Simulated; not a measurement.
# C2H6FInS: a spread of methods and bases

How do the results and run time of C2H6FInS respond when the settings are drawn wide?

The runs use an electronic-structure code, Gaussian basis; the settings change from run to run.

## Step 1: The relaxed structure

An earlier PBE0-D4 in a triple-zeta def2 set relaxation fixed the geometry. In takes a core potential in def2 sets; no spin-orbit term is included.

SMILES `FC[CH2][InH][SH]`, 11 atoms, charge 0, spin multiplicity 1.

Atoms are counted from 1 here; the program's logs count them from 0.

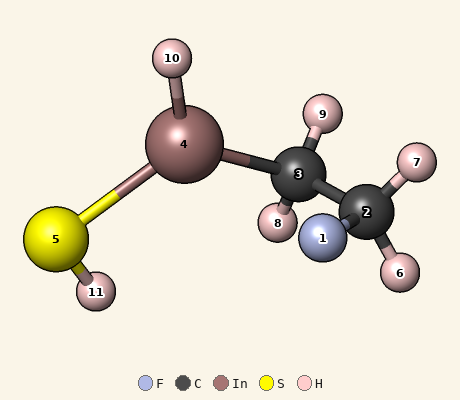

The geometry (fluorine light blue, carbon dark grey, indium brown, sulfur yellow, hydrogen pink); atoms are numbered from 1 in the order of the file.

Geometry (Å):

```
F    -0.40207    1.70525    0.21099
C    -0.07275    0.84375    1.29819
C     0.25940   -0.51957    0.76720
In    0.63901   -0.15139   -1.34412
S    -1.01179   -1.01463   -2.85124
H    -0.94515    0.87070    1.95360
H     0.77402    1.31634    1.79846
H    -0.56936   -1.22164    0.85868
H     1.13695   -0.94516    1.25451
H     2.00125    0.58762   -2.07402
H    -1.80952   -1.47126   -1.87224
```

## Step 2: LC-wPBE/def2-SVPD

Set apart from the defaults: a grid of angular degree 23.

File in.yaml:

```yaml
crystal:
  periodic: [false, false, false]
  atoms:
    - {symbol: F, position_ang: [-0.402066, 1.705250, 0.210986]}
    - {symbol: C, position_ang: [-0.072754, 0.843748, 1.298193]}
    - {symbol: C, position_ang: [0.259404, -0.519573, 0.767196]}
    - {symbol: In, position_ang: [0.639013, -0.151393, -1.344117]}
    - {symbol: S, position_ang: [-1.011787, -1.014632, -2.851241]}
    - {symbol: H, position_ang: [-0.945147, 0.870696, 1.953600]}
    - {symbol: H, position_ang: [0.774017, 1.316337, 1.798459]}
    - {symbol: H, position_ang: [-0.569359, -1.221638, 0.858678]}
    - {symbol: H, position_ang: [1.136946, -0.945156, 1.254507]}
    - {symbol: H, position_ang: [2.001252, 0.587619, -2.074021]}
    - {symbol: H, position_ang: [-1.809520, -1.471258, -1.872242]}
basis:
  gaussian: {orbitals: def2-SVPD, final_grid: {core_spheres: 8, valence_spheres: 7, degree: 23}}
hamiltonian: {xc: {name: LC-wPBE}}
output: {forces: true}
```

Launch:

```console
> dft run in.yaml --threads 4 --pin off --events-out ev --progress --plain --max-ram 10444MiB
```

Output (excerpt; [...] marks lines left out):

```text
Functional definition: LC-wPBE
  name "LC-wPBE"
  cite "Vydrov & Scuseria, J. Chem. Phys. 125, 234109 (2006) doi:10.1063/1.2409292"
  cite "Heyd & Scuseria, J. Chem. Phys. 120, 7274 (2004) doi:10.1063/1.1668634"
  cite "Ernzerhof & Perdew, J. Chem. Phys. 109, 3313 (1998) doi:10.1063/1.476928"
  cite "Perdew, Burke & Ernzerhof, Phys. Rev. Lett. 77, 3865 (1996) doi:10.1103/PhysRevLett.77.3865"
  parent pbe
[...]
1530 factors; their error is unknown
736 factors; integrals over basis functions are off by at most 3.8e-5 eV
[...]
mean field -20886.84142596 eV, -767.5772647944 hartree, gradient 5.4e-5 eV, S^2 0.000000; 0 other end points of the search recorded, 0 dependent functions left out
[...]
reference -20886.84142597 eV, -767.5772647948 hartree; 32, 32 occupied and 138, 138 virtual orbitals, 1530 factors
Total energy: -20886.84142597 eV, -767.5772647948 hartree
Atom 0 at    -0.402066     1.705250     0.210986 Å, force     0.030632    -0.030823    -0.062967 eV/Å
Atom 1 at    -0.072754     0.843748     1.298193 Å, force    -0.033594    -0.046320    -0.071240 eV/Å
Atom 2 at     0.259404    -0.519573     0.767196 Å, force     0.075205     0.164972    -0.511553 eV/Å
Atom 3 at     0.639013    -0.151393    -1.344117 Å, force     0.090553     0.094362     0.121691 eV/Å
Atom 4 at    -1.011787    -1.014632    -2.851241 Å, force     0.049615     0.021867    -0.010197 eV/Å
Atom 5 at    -0.945147     0.870696     1.953600 Å, force    -0.155310     0.019515     0.122859 eV/Å
Atom 6 at     0.774017     1.316337     1.798459 Å, force     0.147347     0.113538     0.095827 eV/Å
Atom 7 at    -0.569359    -1.221638     0.858678 Å, force    -0.183182    -0.139080     0.075535 eV/Å
Atom 8 at     1.136946    -0.945156     1.254507 Å, force     0.174636    -0.085634     0.138722 eV/Å
Atom 9 at     2.001252     0.587619    -2.074021 Å, force    -0.115640    -0.069024     0.077558 eV/Å
Atom 10 at    -1.809520    -1.471258    -1.872242 Å, force    -0.080260    -0.043373     0.023766 eV/Å
Dipole moment:     0.235647    -0.109343     0.761803 e Å
```

It took 2.3 s on 4 threads of Arm Neoverse V1, shared host.

Largest force 0.543 eV/Å, dipole 3.87 D.

## Step 3: CAM-B3LYP/def2-TZVP

Set apart from the defaults: atoms shaken by 0.08 Å, D3(BJ) with three-body dispersion.

File in.yaml:

```yaml
crystal:
  periodic: [false, false, false]
  atoms:
    - {symbol: F, position_ang: [-0.561727, 1.713578, 0.241468]}
    - {symbol: C, position_ang: [-0.126122, 0.927259, 1.253634]}
    - {symbol: C, position_ang: [0.297698, -0.519786, 0.732219]}
    - {symbol: In, position_ang: [0.532309, -0.239199, -1.394072]}
    - {symbol: S, position_ang: [-1.143493, -1.061067, -2.875756]}
    - {symbol: H, position_ang: [-0.814479, 0.846007, 1.782314]}
    - {symbol: H, position_ang: [0.795080, 1.339641, 1.809691]}
    - {symbol: H, position_ang: [-0.515902, -1.206317, 0.890259]}
    - {symbol: H, position_ang: [1.016521, -1.014725, 1.242659]}
    - {symbol: H, position_ang: [2.112329, 0.485844, -2.049597]}
    - {symbol: H, position_ang: [-1.807721, -1.414774, -1.922290]}
basis:
  gaussian: {orbitals: def2-TZVP}
hamiltonian: {xc: {name: CAM-B3LYP}, dispersion: d3bjatm}
output: {forces: true}
```

The command is unchanged.

Output (excerpt; [...] marks lines left out):

```text
Functional definition: CAM-B3LYP
  name "CAM-B3LYP"
  cite "Yanai, Tew & Handy, Chem. Phys. Lett. 393, 51 (2004) doi:10.1016/j.cplett.2004.06.011"
  cite "Iikura, Tsuneda, Yanai & Hirao, J. Chem. Phys. 115, 3540 (2001) doi:10.1063/1.1383587"
  cite "Becke, Phys. Rev. A 38, 3098 (1988) doi:10.1103/PhysRevA.38.3098"
  cite "Lee, Yang & Parr, Phys. Rev. B 37, 785 (1988) doi:10.1103/PhysRevB.37.785"
  cite "Vosko, Wilk & Nusair, Can. J. Phys. 58, 1200 (1980) doi:10.1139/p80-159"
[...]
  # Exact exchange under (alpha + beta erf(omega r))/r, Becke's under what is left of 1/r.
[...]
1516 factors; their error is unknown
394 factors; integrals over basis functions are off by at most 1.5e-5 eV
[...]
mean field -20896.59488333 eV, -767.9356977415 hartree, gradient 5.7e-5 eV, S^2 0.000000; 0 other end points of the search recorded, 0 dependent functions left out
[...]
Atom 1 at    -0.126122     0.927259     1.253634 Å, force    13.063254    -1.470590    -6.280962 eV/Å
Atom 2 at     0.297698    -0.519786     0.732219 Å, force    -3.199472     2.518067    -1.319807 eV/Å
Atom 3 at     0.532309    -0.239199    -1.394072 Å, force     1.618351     0.480132    -0.460935 eV/Å
Atom 4 at    -1.143493    -1.061067    -2.875756 Å, force     2.606455     1.421349    -3.487524 eV/Å
Atom 5 at    -0.814479     0.846007     1.782314 Å, force   -10.898105    -1.241893     8.989392 eV/Å
Atom 6 at     0.795080     1.339641     1.809691 Å, force    -1.505658     0.014926    -1.059969 eV/Å
Atom 7 at    -0.515902    -1.206317     0.890259 Å, force    -0.908617    -0.087443    -0.210999 eV/Å
Atom 8 at     1.016521    -1.014725     1.242659 Å, force     3.019140    -0.739218     1.516887 eV/Å
Atom 9 at     2.112329     0.485844    -2.049597 Å, force    -1.229953    -0.487878     0.334566 eV/Å
Atom 10 at    -1.807721    -1.414774    -1.922290 Å, force    -2.697354    -1.430874     3.538371 eV/Å
Dipole moment:     0.075585    -0.141419     0.687986 e Å
```

Wall time 5 s (4 threads of Arm Neoverse V1, shared host); peak memory 0.76 GiB.

Largest force 14.569 eV/Å, dipole 3.39 D.

## Step 4: PBE/def2-TZVP

Set apart from the defaults: charge -1, multiplicity 2, density fitting with def2-universal-jkfit, relativity set to scalar.

File in.yaml:

```yaml
crystal:
  periodic: [false, false, false]
  atoms:
    - {symbol: F, position_ang: [-0.402066, 1.705250, 0.210986]}
    - {symbol: C, position_ang: [-0.072754, 0.843748, 1.298193]}
    - {symbol: C, position_ang: [0.259404, -0.519573, 0.767196]}
    - {symbol: In, position_ang: [0.639013, -0.151393, -1.344117]}
    - {symbol: S, position_ang: [-1.011787, -1.014632, -2.851241]}
    - {symbol: H, position_ang: [-0.945147, 0.870696, 1.953600]}
    - {symbol: H, position_ang: [0.774017, 1.316337, 1.798459]}
    - {symbol: H, position_ang: [-0.569359, -1.221638, 0.858678]}
    - {symbol: H, position_ang: [1.136946, -0.945156, 1.254507]}
    - {symbol: H, position_ang: [2.001252, 0.587619, -2.074021]}
    - {symbol: H, position_ang: [-1.809520, -1.471258, -1.872242]}
basis:
  gaussian: {orbitals: def2-TZVP, fitting: {mean_field: def2-universal-jkfit}}
total_charge: -1
magnetization: {spin_polarized: true, initial_magnetization: 1}
hamiltonian: {xc: {name: PBE}, pseudopotentials: {relativity: scalar}}
output: {forces: true}
```

Same command.

Output (excerpt; [...] marks lines left out):

```text
Functional definition: PBE
  name "PBE"
  cite "Perdew, Burke & Ernzerhof, Phys. Rev. Lett. 77, 3865 (1996) doi:10.1103/PhysRevLett.77.3865"
  parent pbe
[...]
681 factors; integrals over basis functions are off by at most 1.6e0 eV
[...]
mean field -20919.64554311 eV, -768.7827938643 hartree, gradient 2.6e-5 eV, S^2 0.751391; 5 other end points of the search recorded, 0 dependent functions left out
[...]
reference -20919.64560881 eV, -768.7827962789 hartree; 33, 32 occupied and 183, 184 virtual orbitals, 681 factors
Total energy: -20919.64560881 eV, -768.7827962789 hartree
Relativity: scalar
Atom 0 at    -0.402066     1.705250     0.210986 Å, force    -0.405792     0.803295    -0.269674 eV/Å
Atom 1 at    -0.072754     0.843748     1.298193 Å, force     0.107454    -0.559379     0.359730 eV/Å
Atom 2 at     0.259404    -0.519573     0.767196 Å, force    -0.101222     0.380760     0.542435 eV/Å
Atom 3 at     0.639013    -0.151393    -1.344117 Å, force     1.362166    -0.771574    -0.152269 eV/Å
Atom 4 at    -1.011787    -1.014632    -2.851241 Å, force    -0.795870    -0.105905    -0.854211 eV/Å
Atom 5 at    -0.945147     0.870696     1.953600 Å, force    -0.354413     0.111893     0.238508 eV/Å
Atom 6 at     0.774017     1.316337     1.798459 Å, force     0.270539     0.138941     0.187648 eV/Å
Atom 7 at    -0.569359    -1.221638     0.858678 Å, force    -0.198508    -0.194078    -0.020017 eV/Å
Atom 8 at     1.136946    -0.945156     1.254507 Å, force     0.166398    -0.075587    -0.066305 eV/Å
Atom 9 at     2.001252     0.587619    -2.074021 Å, force     0.074385     0.379906    -0.119914 eV/Å
Atom 10 at    -1.809520    -1.471258    -1.872242 Å, force    -0.125135    -0.108273     0.154070 eV/Å
Dipole moment:    -0.274897     0.174914     0.869325 e Å
```

Run time: 7 s. Hardware: 4 threads of Arm Neoverse V1, shared host.

Largest force 1.573 eV/Å, ⟨S²⟩ 0.751.

## Step 5: rPW86-PBE/STO-3G

Options: D3(BJ) dispersion.

Changes to in.yaml since step 4:

```diff
@@ -15,6 +15,4 @@
 basis:
-  gaussian: {orbitals: def2-TZVP, fitting: {mean_field: def2-universal-jkfit}}
-total_charge: -1
-magnetization: {spin_polarized: true, initial_magnetization: 1}
-hamiltonian: {xc: {name: PBE}, pseudopotentials: {relativity: scalar}}
+  gaussian: {orbitals: STO-3G}
+hamiltonian: {xc: {name: rPW86-PBE}, dispersion: d3bj}
 output: {forces: true}
```

The command is unchanged.

Output (excerpt; [...] marks lines left out):

```text
Functional definition: rPW86-PBE
  name "rPW86-PBE"
  cite "Murray, Lee & Langreth, J. Chem. Theory Comput. 5, 2754 (2009) doi:10.1021/ct900365q"
  cite "Perdew, Burke & Ernzerhof, Phys. Rev. Lett. 77, 3865 (1996) doi:10.1103/PhysRevLett.77.3865"
  parent pbe
[...]
762 factors; integrals over basis functions are off by at most 1.2e-4 eV
[...]
mean field -170280.54016635 eV, -6257.6944308179 hartree, gradient 9.6e-6 eV, S^2 0.000000; 0 other end points of the search recorded, 0 dependent functions left out
[...]
reference -170280.54024708 eV, -6257.6944337846 hartree; 46, 46 occupied and 11, 11 virtual orbitals, 762 factors
Total energy: -170280.77946596 eV, -6257.7032249162 hartree
Atom 0 at    -0.402066     1.705250     0.210986 Å, force    -0.027933     0.463824    -2.610412 eV/Å
Atom 1 at    -0.072754     0.843748     1.298193 Å, force    -0.208707     0.162778     0.494234 eV/Å
Atom 2 at     0.259404    -0.519573     0.767196 Å, force     0.873608    -1.136863    -2.603507 eV/Å
Atom 3 at     0.639013    -0.151393    -1.344117 Å, force     0.184459     1.235715     0.061623 eV/Å
Atom 4 at    -1.011787    -1.014632    -2.851241 Å, force     1.531116     0.883328     0.288954 eV/Å
Atom 5 at    -0.945147     0.870696     1.953600 Å, force    -0.821614    -0.067685     1.035764 eV/Å
Atom 6 at     0.774017     1.316337     1.798459 Å, force     0.949538     0.306513     0.869950 eV/Å
Atom 7 at    -0.569359    -1.221638     0.858678 Å, force    -0.452323    -0.313465     0.385582 eV/Å
Atom 8 at     1.136946    -0.945156     1.254507 Å, force     0.340357    -0.239657     0.438732 eV/Å
Atom 9 at     2.001252     0.587619    -2.074021 Å, force    -1.800768    -0.962752     0.951466 eV/Å
Atom 10 at    -1.809520    -1.471258    -1.872242 Å, force    -0.567734    -0.331736     0.687613 eV/Å
Dipole moment:    -0.052310    -0.005741     0.374472 e Å
```

It took 2.2 s on 4 threads of Arm Neoverse V1, shared host.

Largest force 2.972 eV/Å, dipole 1.82 D.

(Part 1 of 2 ends here.)
